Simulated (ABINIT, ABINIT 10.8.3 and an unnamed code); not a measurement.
## KIO3 (R3): Bethe-Salpeter spectra with ABINIT

Wanted: excitons and ε₂ of KIO3 (R3), with cost.

Method: PBEsol and many-body steps on it, plane waves, in ABINIT 10.8.3 and the unnamed code.

### 1. The starting structure

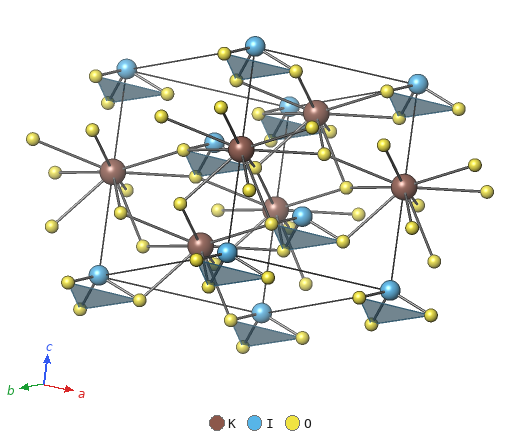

Start, viewed from a free direction; potassium brown, iodine blue, oxygen yellow. This picture shows the conventional cell, with its axes. Some periodic images of atoms are drawn too.

As a file:

```cif
data_structure
_symmetry_space_group_name_H-M 'P 1'
_symmetry_Int_Tables_number 1
_cell_length_a 4.5222
_cell_length_b 4.5222
_cell_length_c 4.5222
_cell_angle_alpha 88.485
_cell_angle_beta 88.485
_cell_angle_gamma 88.485
_cell_volume 92.38
loop_
_atom_site_label
_atom_site_type_symbol
_atom_site_fract_x
_atom_site_fract_y
_atom_site_fract_z
_atom_site_occupancy
K1 K 0.50579 0.50579 0.50579 1
I2 I 0.00474 0.00474 0.00474 1
O3 O 0.59998 0.03538 0.05734 1
O4 O 0.03538 0.05734 0.59998 1
O5 O 0.05734 0.59998 0.03538 1
```

The cell and positions are those that the Materials Project relaxed with its own functionals (PBE, PBE+U or r2SCAN), kept fixed. Spin-orbit coupling is left out unless a step names it.

### 2. Empty states on the mesh, 2×2×2 mesh, 68 bands

This step: ABINIT 10.8.3; DFT, PBEsol, plane waves, norm-conserving pseudopotentials.

The sums over transitions need many empty states on a uniform mesh; this step solves for them.

Contents of run.abi:

```
acell 3*1.0 Angstrom
rprim 
  3.155098949409 1.821597227778 2.678999402088
  -3.155098949409 1.821597227778 2.678999402088
  0.000000000000 -3.643194455506 2.678999402123
ntypat 3
znucl 19 53 8
natom 5
typat 1 2 3 3 3
xred 
  0.505789000000 0.505789000000 0.505789000000
  0.004742000000 0.004742000000 0.004742000000
  0.599984000000 0.035378000000 0.057337000000
  0.035378000000 0.057337000000 0.599984000000
  0.057337000000 0.599984000000 0.035378000000
pp_dirpath "pseudos"
pseudos "K.upf, I.upf, O.upf"
ecut 36
ngkpt 2 2 2
nshiftk 1
shiftk 0 0 0
kptopt 1
chksymbreak 0
iscf -2
irdden 1
istwfk *1
nband 68
nbdbuf 6
tolwfr 1e-09
nstep 60
prtvol 0
indata_prefix "in"
outdata_prefix "out"
tmpdata_prefix "tmp"
```

The run is started by

```bash
OMP_NUM_THREADS=1 mpirun -n 4 abinit run.abi > log
```

Numbers of over 12 decimals in the logs are rounded to 6 here.

Log:

```text
.Version 10.8.3 of ABINIT. v10.8.2 released Aug 2026.

 Symmetries : space group R3 (#146); Bravais hR (rhombohedral)
[... echo of the input left out ...]
== DATASET  1 ==================================================================
-   mpi_nproc: 4, omp_nthreads: 1 (-1 if OMP is not activated)

--- !DatasetInfo
iteration_state: {dtset: 1, }
dimensions: {natom: 5, nkpt: 4, mband: 68, nsppol: 1, nspinor: 1, nspden: 1, mpw: 6433, }
cutoff_energies: {ecut:  36.0, pawecutdg:  -1.0, }
[...]
1.02562    1.02562    1.07485    1.07746    1.07746    1.14749    1.14749    1.15512
   1.17763    1.19411    1.19411    1.23939    1.26304    1.26304    1.26650    1.26995
   1.28392    1.28392    1.29494    1.36035
 prteigrs : prtvol=0 or 1, do not print more k-points.

== END DATASET(S) ==============================================================
================================================================================

 -outvars: echo values of variables after computation  --------
            nband          68
             nkpt           4
          spgroup         146
 [... the other variables as echoed above ...]

 Calculation completed.
```

It took 24 s on 4 MPI ranks of Intel Xeon Platinum 8259CL at 2.50GHz (Skylake/Cascade Lake), shared host; peak memory 0.35 GiB; 93 s of CPU time.

This step gave:

```
gap                                                           : 2.457 eV
k of the valence top                                          : 0.5, 0.5, 0.5
k of the conduction bottom                                    : 0.5, 0.5, 0.5
least direct gap                                              : 2.457 eV
k points computed                                             : 4
lowest point of the top converged band, above the valence top : 31.90 eV
```

On this mesh the gap is 2.457 eV.

The density comes from a self-consistent run that is not shown.

### 3. Screening, 2×2×2 mesh, 62 bands, screening to 98 eV

The RPA dielectric matrix is built and inverted for each q.

This step: RPA screening on PBEsol, plane waves, norm-conserving pseudopotentials.

run.abi, as its differences from that of step 2:

```diff
@@ -23,10 +23,11 @@
 chksymbreak 0
-iscf -2
-irdden 1
 istwfk *1
-nband 68
-nbdbuf 6
-tolwfr 1e-09
-nstep 60
-prtvol 0
+occopt 1
+irdwfk 1
+optdriver 3
+nband 62
+ecuteps 3.6
+inclvkb 2
+awtr 1
+symchi 1
 indata_prefix "in"
```

Log:

```text
.Version 10.8.3 of ABINIT. v10.8.2 released Aug 2026.

 Symmetries : space group R3 (#146); Bravais hR (rhombohedral)
[... echo of the input left out ...]
== DATASET  1 ==================================================================
-   mpi_nproc: 4, omp_nthreads: 1 (-1 if OMP is not activated)

--- !DatasetInfo
iteration_state: {dtset: 1, }
dimensions: {natom: 5, nkpt: 4, mband: 62, nsppol: 1, nspinor: 1, nspden: 1, mpw: 6433, }
cutoff_energies: {ecut:  36.0, pawecutdg:  -1.0, }
[...]
--------------------------------------------------------------------------------
[... chi0 elements left out ...]
 For q-point:  0.000010 0.000020 0.000030
  dielectric constant =   4.2789
  dielectric constant without local fields =   5.0559

  Average fulfillment of the sum rule on Im[epsilon] for q-point    1 :     41.62  [%]
[... wings left out ...]
  q-point number  2        q = ( 0.500000, 0.000000, 0.000000) [r.l.u.]
--------------------------------------------------------------------------------
[... chi0 elements left out ...]
  Average fulfillment of the sum rule on Im[epsilon] for q-point    2 :     52.01  [%]

 [... 2 further q-points ...]
```

It took 13 s on 4 MPI ranks; peak memory 0.7 GiB.

Numbers from this step:

```yaml
eps_infinity_with_local_fields_on_this_mesh_along_the_program_s_q_direction: 4.279
the_same_without_local_fields: 5.056
plasma_frequency: 22.53 eV
plane_waves_in_the_screening_matrix: 191
```

Local fields lower ε∞ by 15 %. On a Γ-centred mesh this coarse the value itself is usually too large, while a short band sum pulls it down.

### 4. Self-energy, 2×2×2 mesh, 62 bands, screening to 98 eV

The self-energy is evaluated for the states that the input lists, and the levels follow from it, in one-shot runs by the linearised quasiparticle equation.

This step: G0W0 on PBEsol, plane waves, norm-conserving pseudopotentials.

run.abi, as its differences from that of step 3:

```diff
@@ -26,8 +26,17 @@
 irdwfk 1
-optdriver 3
+optdriver 4
 nband 62
+gwcalctyp 0
+ecutsigx 36
+symsigma 1
+nkptgw 2
+kptgw 
+  0.5000000000 0.5000000000 0.5000000000
+  0.0000000000 0.0000000000 0.0000000000
+bdgw 
+  16 19
+  15 20
 ecuteps 3.6
-inclvkb 2
-awtr 1
-symchi 1
+irdscr 1
+ppmodel 1
 indata_prefix "in"
```

Log:

```text
.Version 10.8.3 of ABINIT. v10.8.2 released Aug 2026.

 Symmetries : space group R3 (#146); Bravais hR (rhombohedral)
[... echo of the input left out ...]
== DATASET  1 ==================================================================
-   mpi_nproc: 4, omp_nthreads: 1 (-1 if OMP is not activated)

--- !DatasetInfo
iteration_state: {dtset: 1, }
dimensions: {natom: 5, nkpt: 4, mband: 62, nsppol: 1, nspinor: 1, nspden: 1, mpw: 6433, }
cutoff_energies: {ecut:  36.0, pawecutdg:  -1.0, }
[...]
Band     E0 <VxcDFT>   SigX SigC(E0)      Z dSigC/dE  Sig(E)    E-E0       E
[...]
19   8.373 -16.604 -10.953  -2.843   0.784  -0.275 -14.401   2.202  10.575
       20   8.373 -16.604 -10.953  -2.843   0.784  -0.275 -14.401   2.202  10.575

== END DATASET(S) ==============================================================
================================================================================

 -outvars: echo values of variables after computation  --------
           etotal      0.0000000000E+00
            nband          62
             nkpt           4
          spgroup         146
 [... the other variables as echoed above ...]

 Calculation completed.
```

Run time: 6.8 s. Hardware: 4 MPI ranks; peak memory 0.52 GiB; 27 s of CPU time.

This step gave:

```yaml
g0w0_gap_on_the_points_computed: 4.238 eV
starting_gap_on_the_mesh: 2.457 eV
k_of_the_valence_top: 0.5, 0.5, 0.5
k_of_the_conduction_bottom: 0.5, 0.5, 0.5
least_direct_g0w0_gap_on_the_computed_points: 4.238 eV
```

The gap on the mesh goes from 2.46 eV to 4.24 eV, a correction of +1.78 eV.

The gap opens by 1.781 eV; the next steps shift the empty bands rigidly by 1.781 eV.

### 5. Excitons

Light makes an electron and a hole together. The Bethe-Salpeter equation adds their screened attraction and their exchange, in a window of bands around the gap.

This step: Bethe-Salpeter equation on PBEsol with a scissors shift, plane waves, norm-conserving pseudopotentials.

run.abi, as its differences from that of step 4:

```diff
@@ -26,17 +26,17 @@
 irdwfk 1
-optdriver 4
-nband 62
-gwcalctyp 0
-ecutsigx 36
-symsigma 1
-nkptgw 2
-kptgw 
-  0.5000000000 0.5000000000 0.5000000000
-  0.0000000000 0.0000000000 0.0000000000
-bdgw 
-  16 19
-  15 20
+optdriver 99
+bs_calctype 1
+mbpt_sciss 1.781 eV
+bs_loband 9
+nband 21
+bs_exchange_term 1
+bs_coulomb_term 11
+bs_coupling 0
+bs_algorithm 1
+bs_freq_mesh 0 10 0.1 eV
+zcut 0.15 eV
 ecuteps 3.6
+ecutwfn 18
+inclvkb 2
 irdscr 1
-ppmodel 1
 indata_prefix "in"
```

Log:

```text
.Version 10.8.3 of ABINIT. v10.8.2 released Aug 2026.

 Symmetries : space group R3 (#146); Bravais hR (rhombohedral)
[... echo of the input left out ...]
== DATASET  1 ==================================================================
-   mpi_nproc: 4, omp_nthreads: 1 (-1 if OMP is not activated)

--- !DatasetInfo
iteration_state: {dtset: 1, }
dimensions: {natom: 5, nkpt: 4, mband: 21, nsppol: 1, nspinor: 1, nspden: 1, mpw: 2302, }
cutoff_energies: {ecut:  18.0, pawecutdg:  -1.0, }
electrons: {nelect:   3.40000000E+01, charge:   0.00000000E+00, occopt:   1.00000000E+00, tsmear:   1.00000000E-02, }

 Exciton: Calculation of dielectric properties by solving the Bethe-Salpeter equation
 in frequency domain and reciprocal space on a transitions basis set.
 Based on a program developed by L. Reining, V. Olevano, F. Sottile,
 S. Albrecht, and G. Onida. Incorporated in ABINIT by M. Giantomassi.

.Using double precision arithmetic ; gwpc =  8

[... cell and pseudopotentials left out ...]
--------------------------------------------------------------------------------

 ==== K-mesh for the wavefunctions ====
 Number of points in the irreducible wedge :     4
[... list of points left out ...]
 Together with  3 symmetry operations and time-reversal symmetry
 yields     8 points in the full Brillouin Zone.

 ==== Q-mesh for the screening function ====
 Number of points in the irreducible wedge :     4
[... list of points left out ...]
 Together with  3 symmetry operations and time-reversal symmetry
 yields     8 points in the full Brillouin Zone.

 vcoul_init : cutoff-mode = AUXILIARY_FUNCTION
 q-points for optical limit:   1
     1)      0.000010    0.000020    0.000030
 setmesh: FFT mesh size selected  =    24x   24x   24
          total number of points  =        13824

 ==== Fundamental parameters for the solution of the Bethe-Salpeter equation: ====
 Algorithm: Direct diagonalization.
 Dimension of the v, W matrices,  npweps  = 191
 Cutoff for the wavefunctions,    npwwfn  = 2265
 Number of k-points in the IBZ,   nkibz   = 4
 Highest empty band included,     nband   = 21
 === Spin UP ===
 Number of resonant transitions          288
 Lowest occupied state                   9
 Highest occupied state                  17
 Lowest unoccupied state                 18
 Highest unoccupied state                21
 Minimum frequency [eV]           Emin    =   0.00
 Maximum frequency [eV]           Emax    =  10.00
 Frequency step [eV]              dE      =   0.10
 Lorentzian broadening [eV]       eta     =   0.15
 RPA L0 with KS energies and KS wavefunctions
 Scissors operator energy [eV] =          1.78
 Local fields effects (v term) included
 Excitonic effects (W term) included
 Full W_GG' included
 W is read from an external SCR file
 Resonant-only calculation (Hermitian case)

 Calculating epsilon_Macro(q-->0,w), along the following directions:
 q = (  1.359154  0.000000  0.000000) [r.l.u.]
 q = (  0.000000  1.359154  0.000000) [r.l.u.]
 q = (  0.000000  0.000000  1.359154) [r.l.u.]
 q = (  0.948925 -0.948925  0.000000) [r.l.u.]
 q = (  0.547862  0.547862 -1.095724) [r.l.u.]
 q = (  0.805734  0.805734  0.805734) [r.l.u.]
 Number of electrons calculated from density =   33.9710; Expected =   34.0000
 average of density, n =  0.054491
 r_s =    1.6363
 omega_plasma =   22.5173 [eV]

. Writing resonant excitonic Hamiltonian on file out_BSR; file size=   0.00 [Gb].
 Direct diagonalization of the resonant excitonic Hamiltonian, Matrix size= 288
. Using LAPACK sequential version.
 Excitonic eigenvalues in eV up to n=   32
   3.13044   3.13265   3.68304   3.68728   3.89865   3.90398   3.93174   3.97857
   4.27541   4.34503   4.34601   4.50053   4.55994   4.65250   4.65461   4.73150
   4.88647   4.89483   5.00659   5.08288   5.08552   5.12754   5.15982   5.16333
   5.18921   5.28385   5.31988   5.32114   5.39135   5.41984   5.42275   5.43320

 First excitonic eigenvalue=    3.13 [eV]
 Last  excitonic eigenvalue=   15.78 [eV]

 GW  direct gap       4.24  0.00 [eV]
 EXC direct gap       3.13  0.00 [eV]
 EXC binding energy   1.11  0.00 [eV]

 Excitonic eigenvalues up to the GW energy gap [eV]
  1 (  3.13  0.00)
  2 (  3.13  0.00)
  3 (  3.68  0.00)
  4 (  3.69  0.00)
  5 (  3.90  0.00)
  6 (  3.90  0.00)
  7 (  3.93  0.00)
  8 (  3.98  0.00)

 Macroscopic dielectric function:
 omega [eV] <KS_RPA_nlf>  <GW_RPA_nlf>  <BSE>
   0.0000   5.3952   0.0000   4.0490   0.0000   4.5197   0.0000
   0.1000   5.3986   0.0102   4.0499   0.0027   4.5216   0.0057
   0.2000   5.4087   0.0206   4.0526   0.0055   4.5272   0.0115
   0.3000   5.4258   0.0313   4.0572   0.0083   4.5367   0.0173
   0.4000   5.4501   0.0424   4.0636   0.0111   4.5502   0.0234
   0.5000   5.4818   0.0541   4.0719   0.0140   4.5677   0.0296
   0.6000   5.5216   0.0667   4.0822   0.0169   4.5895   0.0362
   0.7000   5.5700   0.0804   4.0944   0.0199   4.6156   0.0431
   0.8000   5.6277   0.0955   4.1087   0.0230   4.6465   0.0505
   0.9000   5.6959   0.1125   4.1250   0.0263   4.6825   0.0584

 Writing KS-RPA macroscopic dielectric function without local fields to file: out_RPA_NLF_MDF
 Writing GW-RPA macroscopic dielectric function without local fields to file: out_GW_NLF_MDF
 Writing EXC Macroscopic dielectric function to file: out_EXC_MDF

== END DATASET(S) ==============================================================
================================================================================

 -outvars: echo values of variables after computation  --------
           etotal      0.0000000000E+00
            nband          21
             nkpt           4
          spgroup         146
 [... the other variables as echoed above ...]

 Calculation completed.
```

The job ended after 11 s (4 MPI ranks; peak memory 0.36 GiB).

This step gave:

```
direct gap of the transition levels                            : 4.238 eV
transitions in the window                                      : 288
first strong exciton (over a fiftieth of the strongest listed) : 3.130 eV
lowest state                                                   : 3.130 eV
binding of the lowest state below the direct gap               : 1.108 eV
Coulomb term of one mesh cell                                  : 1.057 eV
```

The binding is 1.0 times the screened Coulomb term of one mesh cell (1.06 eV), so it is not shown settled.

The lowest state lies at 3.130 eV, 1.108 eV under the direct gap.

Lines within 3 meV are set at the lowest of them, and the highest group, which the list may cut short, is left out; lines within 3 meV are set at the lowest of them, and the highest group, which the list may cut short, is left out. Exciton lines, with heights relative to the strongest:

```csv
position (eV),lines merged,"oscillator strength, relative"
3.130,2,100
3.683,1,7.6
3.687,1,8.3
3.899,1,1.4
3.904,1,1.0
3.932,1,0.4
3.979,1,2.8
4.275,1,50
4.345,2,36
4.500,1,0.1
4.560,1,1.2
```

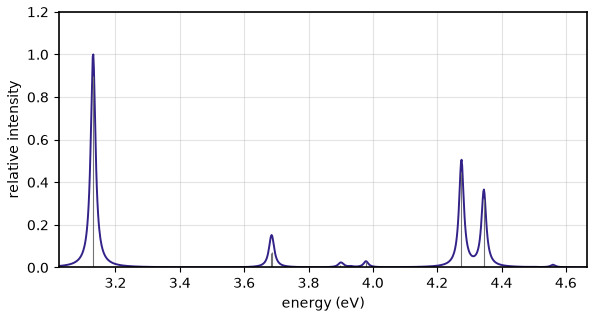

The exciton spectrum, broadened with Lorentzians of width 0.018 eV; bars mark the lines.

The ε₂ has structure finer than the step of the table below, so its rows give means over 0.5 eV, whole bins alone (the curve runs from 0 to 10 eV). Peaks (eV: height): BSE 3.10: 10.7, 4.30: 9.48, 6.80: 4.57; no electron-hole interaction 4.20: 8.44, 5.40: 11.1, 6.10: 6.53, 6.80: 7.15, 7.60: 4.22, 9.50: 7.48; Kohn-Sham, no shift 2.50: 8.37, 3.60: 10.7, 4.30: 6.72, 5.00: 7.33, 6.50: 4.33, 7.80: 7.49.

Mean over the three Cartesian directions of q; broadening 0.15 eV; transition window only. Limits: finite bands, cutoff and mesh; no spin-orbit coupling; coarse k mesh; exciton not shown settled in the k mesh. ε₂ against photon energy; means over each step:

```csv
photon energy (eV),BSE,no electron-hole interaction,"Kohn-Sham, no shift"
0.5,0.0298,0.0140,0.0548
1.0,0.0676,0.0296,0.134
1.5,0.129,0.0494,0.315
2.0,0.267,0.0777,1.34
2.5,0.822,0.125,5.61
3.0,6.15,0.222,2.86
3.5,3.68,0.539,7.09
4.0,4.17,3.72,5.41
4.5,5.25,4.07,4.79
5.0,3.23,3.74,5.42
5.5,2.70,7.79,3.09
6.0,3.54,5.27,3.47
6.5,3.40,4.64,3.36
7.0,3.88,4.51,3.31
7.5,2.22,3.33,5.20
8.0,2.19,3.43,4.04
8.5,2.71,2.69,1.21
9.0,1.89,4.28,0.784
9.5,1.17,5.83,0.444
```

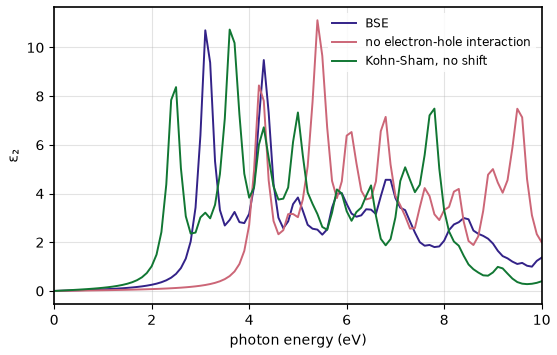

ε₂ against photon energy.

(Part 1 of 3 ends here.)

[Paths, hosts, dates, memory and timing lines, banners, echoed tables and standing remarks are left out of the program output.]

[Logs are printed without paths, hosts, clocks, repeated set-up lines and the standing remarks that a program may print on its own settings, such as how far it seeks lower states.]

[Runs of the session that timed out or met a known fault of the program may be left out.]

[Hosts, paths, dates, database ids (printed as entryN), source tags and the programs' standing remarks are cut or masked in the printed files.]

[G0W0 gaps are taken among the corrected bands and points alone; a level outside them can change the order at an edge.]

[Where the unnamed code stands beside ABINIT at settings called matched, ABINIT's density can come from a denser mesh and the files from another edition; pairs whose starting gaps differed by over 0.03 eV were left out, so agreement reads better than it is.]
